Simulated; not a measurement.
# Which band structure is which?

WS₂ and WSe₂ in single layers of one structure, both computed with PBEsol and spin–orbit coupling. They differ in one element alone, S and Se, which stand in one column of the periodic table. Each panel has its zero at its own valence-band top.

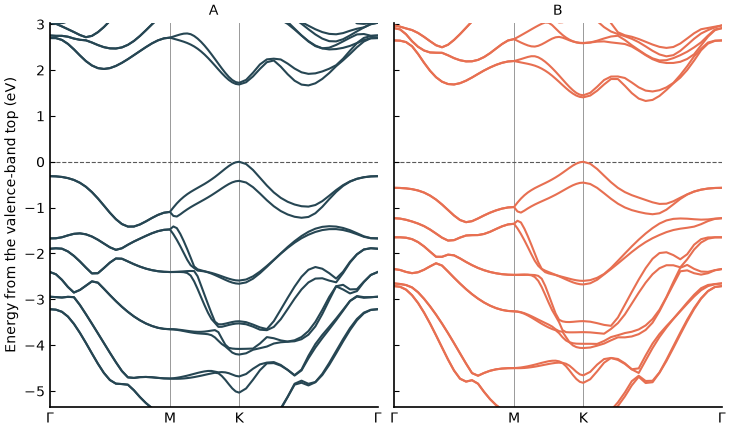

**Which panel shows which compound? The gap falls down the column in these runs.**

A is WS₂ and B is WSe₂.

| compound | a (Å) | gap on the path (eV) | kind | valence top | conduction bottom |
| --- | --- | --- | --- | --- | --- |
| WS₂ | 3.15 | 1.67 | indirect | K | between K and Γ (about 50 % of the way from K) |
| WSe₂ | 3.27 | 1.33 | indirect | K | between K and Γ (about 45 % of the way from K) |

Both gaps are indirect on this path. Spin–orbit coupling is included.

What the underlying runs cost (SCF, optical response and bands, PBEsol, spin-orbit, 3 atoms, cutoff 420 eV, dense mesh 21×21×1), on shared hosts:

| formula | k-mesh | hardware | wall time |
| --- | --- | --- | --- |
| WS2 | 10×10×1 | 4 threads of AMD EPYC (Zen 3) | 4.6 min |
| WSe2 | 9×9×1 | 4 threads of AMD EPYC 9R45 (Zen 5) | 3.2 min |
